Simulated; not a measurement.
# GaNHCl+ (quartet): trial inputs and their diagnosis

2 inputs are run for GaNHCl+ (quartet) as typed; the log has to tell whether the result can be used and what must change.

The runs use an electronic-structure code, Gaussian basis; the settings change from run to run.

24 further runs of the same task are left out: 6 for a known fault of the program, 4 that didn't finish, 14 set aside as unsound or not needed. Runs told in other sessions of the task aren't counted.

### Step 1. What is computed

The geometry is a PBE0/def2-TZVP stationary point (not a proven minimum) of the parent state, kept for this charge and spin. No spin-orbit coupling is included. The filled d shell of Ga may be among the frozen orbitals whatever the setting's name suggests.

4 atoms, charge 1, spin multiplicity 4.

Atoms are counted from 1 here; the program's logs count them from 0.

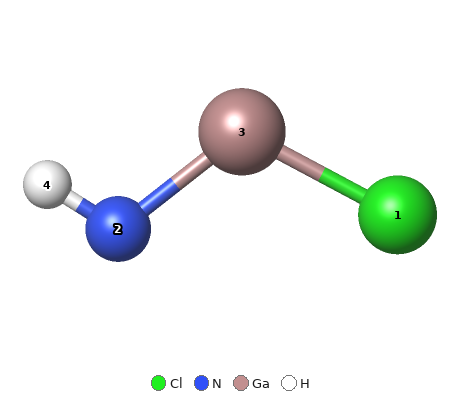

The structure; chlorine green, nitrogen blue, gallium pink, hydrogen white; atoms are numbered from 1 in the order of the file.

Geometry (Å):

| atom | x (Å) | y (Å) | z (Å) |
| --- | --- | --- | --- |
| Cl1 | 0.0000 | 0.3345 | 1.6180 |
| N2 | 0.0000 | 1.0333 | -1.7564 |
| Ga3 | 0.0000 | -0.3867 | -0.4309 |
| H4 | 0.0000 | 0.6242 | -2.7008 |

### Step 2. Try 1

The input, in.yaml:

```yaml
crystal:
  periodic: [false, false, false]
  atoms:
    - {symbol: Cl, position_ang: [0.000000, 0.334515, 1.618034]}
    - {symbol: N, position_ang: [0.000000, 1.033293, -1.756376]}
    - {symbol: Ga, position_ang: [0.000000, -0.386699, -0.430861]}
    - {symbol: H, position_ang: [0.000000, 0.624237, -2.700788]}
basis:
  gaussian: {orbitals: 6-31G}
total_charge: 1
magnetization: {spin_polarized: false, initial_magnetization: 3}
hamiltonian: {pseudopotentials: {relativity: scalar}}
correlation: {method: sc_nevpt2, electrons: all}
```

The run is started by

```sh
> dft run in.yaml --threads 1 --pin off --events-out ev --progress --plain --max-ram 2393MiB
```

The log of the run:

```text
Error: this correlation method needs an active space: name one as the reference
```

Wall time 0.03 s (1 thread of Arm Neoverse V2, shared host).

Diagnosis: The run was refused. This method needs an active space and has none. Fix: add an active_space block.

### Step 3. Try 2

The input, in.yaml:

```yaml
crystal:
  periodic: [false, false, false]
  atoms:
    - {symbol: Cl, position_ang: [0.000000, 0.334515, 1.618034]}
    - {symbol: N, position_ang: [0.000000, 1.033293, -1.756376]}
    - {symbol: Ga, position_ang: [0.000000, -0.386699, -0.430861]}
    - {symbol: H, position_ang: [0.000000, 0.624237, -2.700788]}
basis:
  gaussian: {orbitals: cc-pVDZ}
total_charge: 1
magnetization: {spin_polarized: true, initial_magnetization: 11}
correlation: {method: mp2, electrons: valence}
```

The command is unchanged.

The log of the run (excerpt; [...] marks lines left out):

```text
Functional definition: HF
  name "HF"
  cite "Fock, Z. Phys. 61, 126 (1930) doi:10.1007/BF01340294"
  parent pbe
[...]
698 factors; integrals over basis functions are off by at most 1.4e-3 eV
[...]
mean field -66286.66733743 eV, -2435.9900939336 hartree, gradient 2.7e-6 eV, S^2 35.757175; 5 other end points of the search recorded, 0 dependent functions left out
15 core orbitals not correlated: weight in the atoms' cores, before any rotation towards them, 1.000 or more for the frozen orbitals, at most 0.000 for the correlated occupied ones
reference -66286.66733743 eV, -2435.9900939336 hartree; 18, 7 occupied and 31, 42 virtual orbitals, 698 factors
second order -5.31454282 eV of doubles, -0.00000000 eV of singles
Total energy: -66291.98188024 eV, -2436.1853997798 hartree
```

Wall time 2.3 s (1 thread of Arm Neoverse V2, shared host).

What is wrong: The run converged, which proves nothing about the input. Far too many unpaired electrons are asked for. Its energy belongs to the state of multiplicity 12, not to the quartet that was meant. Cure: set initial_magnetization to that of the wanted state.

### Step 4. Summary

| try | level | ended | cause | time |
| --- | --- | --- | --- | --- |
| 1 | 'sc_nevpt2'/6-31G | refused | this method needs an active space and has none | 0.03 s |
| 2 | MP2 on UHF/cc-pVDZ | converged | far too many unpaired electrons are asked for | 2.3 s |

1 refused, 1 converged. The input that converges on a wrong geometry or spin is the dangerous one: no error points at it, so geometry and ⟨S²⟩ have to be checked.
